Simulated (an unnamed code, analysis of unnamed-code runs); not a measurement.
# N_C in C (Fd-3m), charge +1, part 2 of 2

Aim: the structure, spin and electronic states of N_C in C (Fd-3m) with charge +1. The model is a cell of 216 host atoms with 1 C taken out and 1 N put in.

unnamed code; plane-wave PAW DFT, LDA; relaxation and single points of a defect supercell at fixed charge in a uniform background.

So far: Set-up; Geometry, LDA.

## (3) Levels and charges at this geometry

Level of this step: plane-wave PAW DFT, LDA; single point of a charged defect supercell on the structure relaxed with LDA (unnamed code).

This run also reports how far each state near the gap is spread.

qp1.point/input.yaml reads:

```yaml
crystal:
  checkpoint: "../qp1.relax_smeared.run"
  host: checkpoint
total_charge: 1
basis:
  ecutwfc: 420
  xc_grid: 2
hamiltonian:
  xc: lda
kpoints:
  mp_grid: { grid: [1, 1, 1] }
scf:
  occupations: { method: fermi_dirac, width: 0.01 }
  max_iter: 60
output:
  forces: true
  eigenvalues: true
  charged_corrections:
    epsilon: 5.87
    static_epsilon: 5.87
    defect_position: [0.416667, 0.416667, 0.416667]
  eigenstates: { localisation: true }
  populations: true
  band_densities: [{ bands: [v1, v1] }, { bands: [c1, c1] }]
  write_density: true
  write_potential: true
  volumetric_format: npy
  elf: true
checkpoint:
  write: "../qp1.point.run"
  compress: false
  write_wavefunctions: false
  write_every: 100000
```

Command:

```sh
dft run input.yaml --threads 4 --pin off --max-ram 18841MiB --backend cpu --events-out ev --progress --plain --runs-dir out
```

Numbers of over 12 decimals in the logs are rounded to 6 here.

The log of the run:

```text
[...]
Warning: the atoms were moved onto the symmetric positions of the space group found under crystal.symmetry.tolerance 1.0e-5 (fractional; [...]
crystal.checkpoint: the structure is that of <dir>, a `relax` run, at its step 6: its result, under lda at a charge of 1 e; 216 atoms read, 0 with a starting moment; no density is read with it (checkpoint.read); crystal.structure_sha256 for this input is
[...]
Crystal: 216 atoms, lattice volume = 1189.395 Å³
Basis set: ecut = 420 eV, 23127 PW (Γ), exchange–correlation on 144×144×144 points (8 copies of the dense FFT grid, shifted against one another)
Bands: 648, of which v1, the nominal top of the filled ones, is band 432 counted from 1 (431 counted from 0)
Symmetry: 24 space group operations
[...]
k-points: 1
[...]
SCF iter   1: F=—  HF=-52628.745882 eV  |F-HF|=—  |Δ(HF+E_count)|=         —  Δρ=7.51e-3  dr2=3.74e-1  ethr=1.77e-3  ⟨swp⟩=5.0  Hψ=2648  notcnv=0  defer=88
[...]
SCF iter   7: F=-52628.645136 eV  HF=-52628.645136 eV  |F-HF|=4.72e-9  |Δ(HF+E_count)|=   5.99e-8  Δρ=2.16e-6  dr2=2.31e-8  ethr=1.16e-11  ⟨swp⟩=18.0  Hψ=5224  notcnv=0
SCF 1 converged in 7 iterations: F = -52628.645136 eV  dr2 = 2.31e-8
[...]
SCF converged after 7 iterations
Free energy (F): -52628.645136 eV
[...]
Internal energy: -52628.645136 eV  (E = F + TS)
E sigma→0 (E₀):  -52628.645136 eV
Fermi energy:    15.442993 eV
[...]
--- Forces (eV/Å), atoms counted from 1 ---
  atom   1  C     -0.00009736    -0.00009736    -0.00009736
  atom   2  C     -0.00006835    -0.00006177    -0.00006177
  [... 13 atoms left out ...]
  atom  16  C     -0.00011925    -0.00011925    -0.00005998
  [... 14 atoms left out ...]
  atom  31  C     -0.00011925    -0.00005998    -0.00011925
  [... 7 atoms left out ...]
  atom  39  C     -0.00011925     0.00005998     0.00011925
  [... 38 atoms left out ...]
  atom  78  C     -0.00005998    -0.00011925    -0.00011925
  [... 7 atoms left out ...]
  atom  86  C      0.00005998    -0.00011925     0.00011925
  [... 18 atoms left out ...]
  atom 105  C      0.00136569     0.00136569     0.00136569
  atom 106  C      0.00136569    -0.00136569    -0.00136569
  atom 107  C     -0.00136569     0.00136569    -0.00136569
  atom 108  C     -0.00136569    -0.00136569     0.00136569
  atom 109  N     -0.00000000    -0.00000000    -0.00000000
  [... 107 atoms left out ...]
  max |Σ_I F_I| component: 8.33e-19 eV/Å
--- Charged-cell corrections in eV (Makov–Payne, q = +1.000 e, ε = 5.870) ---
[...]
E_corr1          = +0.328458  (monopole, q²α_M/2εL)
[...]
--- Band table (eV) ---
[...]
--- Löwdin populations: 216 sites ---
  site symbol       q [e]
     0      C      3.9837
     1      C      3.9835
  [... 13 atoms left out ...]
    15      C      3.9891
  [... 14 atoms left out ...]
    30      C      3.9891
  [... 7 atoms left out ...]
    38      C      3.9891
  [... 38 atoms left out ...]
    77      C      3.9891
  [... 7 atoms left out ...]
    85      C      3.9891
  [... 18 atoms left out ...]
   104      C      3.8983
   105      C      3.8983
   106      C      3.8983
   107      C      3.8983
   108      N      4.9329
  [... 107 atoms left out ...]
  spilling = 0.003227 (of n_electrons = 864.000000)
--- Band densities, each state counted as filled ---
  window                                       electrons  max residual (eV)  cut levels
  bands: [v1, v1]                               2.000000             1.1e-9           1
  bands: [c1, c1]                               2.000000             1.3e-4           0
```

Elapsed: 33 s, on 4 threads of Arm Neoverse V2, shared host; peak memory 2 GiB; 2.1 min of CPU time.

States next to the filling edge at the first k-point, on the run's own zero (eigenstates.tsv). The participation number counts the atoms that a state is spread over, of 216; bands count from 0.

| spin | band | energy (eV) | occupation | participation | largest share on | share |
| --- | --- | --- | --- | --- | --- | --- |
| both | 426 | 12.238 | 2.00 | 147.2 | C142 | 0.02 |
| both | 427 | 12.238 | 2.00 | 147.1 | C142 | 0.02 |
| both | 428 | 12.246 | 2.00 | 138.3 | C13 | 0.01 |
| both | 429 | 13.607 | 2.00 | 212.3 | C21 | 0.01 |
| both | 430 | 13.607 | 2.00 | 212.4 | C126 | 0.01 |
| both | 431 | 13.607 | 2.00 | 212.3 | C53 | 0.01 |
| both | 432 | 17.268 | 0.00 | 46.9 | N109 | 0.08 |
| both | 433 | 17.705 | 0.00 | 128.3 | N109 | 0.04 |
| both | 434 | 17.705 | 0.00 | 128.3 | N109 | 0.04 |
| both | 435 | 17.705 | 0.00 | 128.6 | N109 | 0.04 |
| both | 436 | 17.795 | 0.00 | 192.3 | C105 | 0.01 |

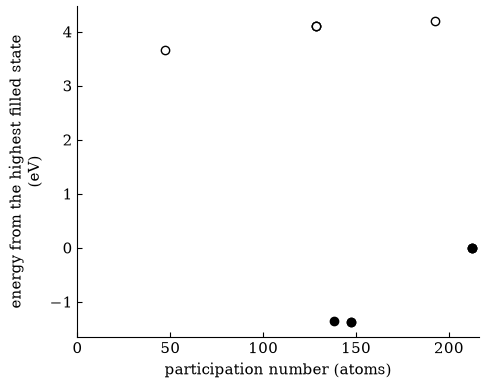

States next to the filling edge at the first k-point: energy against spread. Filled marks are occupied, open marks empty.

Under LDA at the zone centre alone, the highest filled state is spread over 212 of 216 atoms, and the lowest empty one, 3.66 eV above it, is spread over 47 of 216 atoms.

Löwdin populations of the atoms near the centre, and their excess over far atoms of the same element, which can also hold differences between inequivalent host sites (the log counts sites from 0):

| atom | distance from the centre (Å) | electrons | excess |
| --- | --- | --- | --- |
| N109 | 0.00 | 4.933 | - |
| C105 | 1.54 | 3.898 | -0.086 |
| C106 | 1.54 | 3.898 | -0.086 |
| C107 | 1.54 | 3.898 | -0.086 |
| C108 | 1.54 | 3.898 | -0.086 |
| C16 | 2.49 | 3.989 | 0.005 |
| C78 | 2.49 | 3.989 | 0.005 |
| C31 | 2.49 | 3.989 | 0.005 |

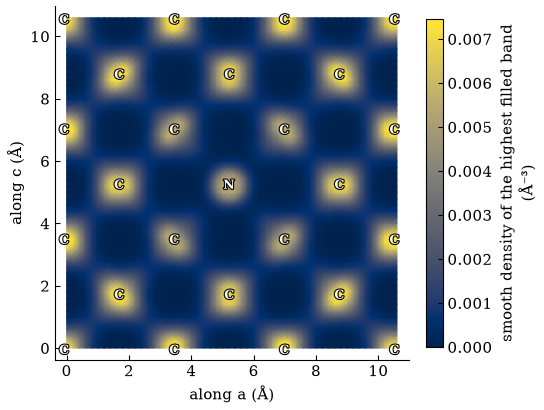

Smooth density of the highest filled band in the ac plane at fractional y = 0.417, through the centre, with atoms of C and N within 0.45 Å of it.

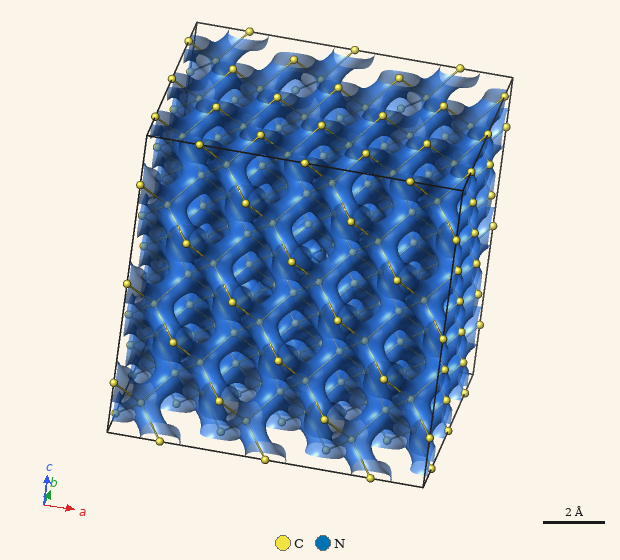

Surface of smooth density of the highest filled band = 0.0025 Å⁻³, which holds about 70 % of the integral of its size.

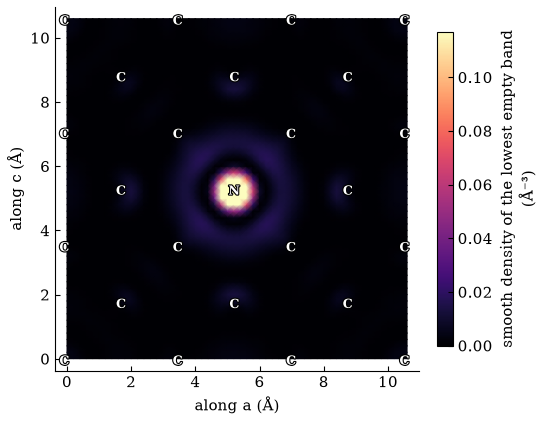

Smooth density of the lowest empty band in the ac plane at fractional y = 0.417, through the centre, with atoms of C and N within 0.45 Å of it.

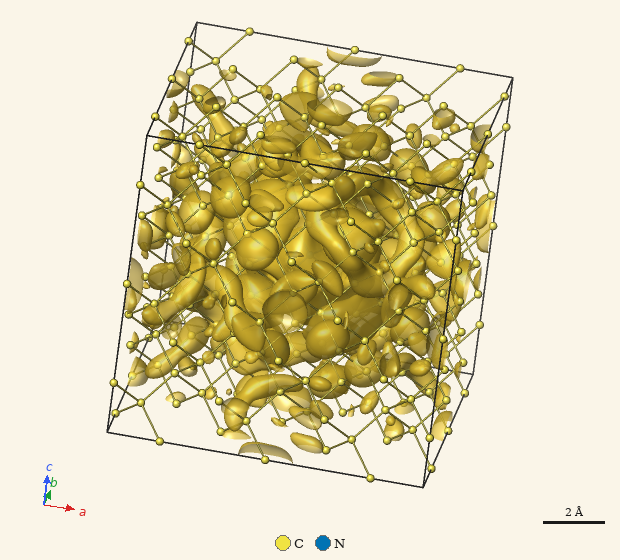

Surface of smooth density of the lowest empty band = 0.0025 Å⁻³, which holds about 70 % of the integral of its size.

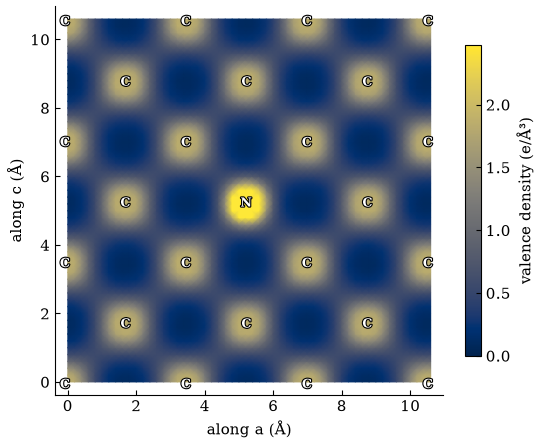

Valence density in the ac plane at fractional y = 0.417, through the centre, with atoms of C and N within 0.45 Å of it. It is the smooth field of the valence electrons, not physical close to the nuclei.

From the caveats of place-levels on the LDA run of this state at the zone centre alone, each cut to its opening words:

- charge +1: it parts from the run at its places by a charge that spreads by about 2.3 Å along one vector (1.8 Å or more is wide), by its potential at epsilon 5.87, taken [...]
- charge +1: its only k-point is the zone centre, where a defect's energies can be off by tenths of an eV or more

## (4) Outcome

```json
{"charge": "+1", "total moment": "none, the run has no spin polarisation", "energy gained in the first finished relaxation of this state as set up": "12.76 eV, from the randomly displaced start", "largest displacement from the ideal sites": "0.01 Å", "neighbours of N109": "C 1.54, C 1.54, C 1.54, C 1.54, C 2.49, C 2.49, C 2.49, C 2.49, C 2.49, C 2.49, C 2.49, C 2.49, C 2.49, C 2.49 Å", "move of N109 off its site": "0.00 Å", "highest filled state at the first k-point": "spread over 212 of 216 atoms", "lowest empty state at the first k-point": "3.66 eV above it, spread over 47 of 216 atoms"}
```

**Reading.** At charge +1 the cell relaxes by 12.76 eV from its start (a figure that depends in part on that start) in its first finished relaxation; after the last one (LDA) atoms stand up to 0.01 Å from the ideal sites; at the first k-point the highest filled state is spread over 212 of 216 atoms and the lowest empty one lies 3.66 eV above it. place-levels (LDA) holds charge +1 at 0 μB, and puts (+1/0) at 2.85 eV above the valence top, with a gap of 4.17 eV. The energy fell by 12.764 eV from the randomly displaced start; against the sites as typed, C107 ends farthest off, by 0.01 Å, once the mean shift is taken out. Against a neutral run at the same places, place-levels reads the difference in charge as wide (2.27 Å where it is widest against the cell, wide from 1.84 Å); the carrier so read can be that of either run. Keep in mind: LDA makes the gap too small and tends to spread out bound carriers.

[Logs are printed without paths, hosts, clocks, repeated set-up lines and the standing remarks that a program may print on its own settings, such as how far it seeks lower states.]

[Hosts, paths, dates, database ids (printed as entryN), source tags and the programs' standing remarks are cut or masked in the printed files.]

[A defect's name tells the site on which it was built; relaxed atoms can leave that site.]

[For some hosts the program warned that the k-mesh of the response run may be too coarse for force constants and the static dielectric constant; such warnings are not shown here.]
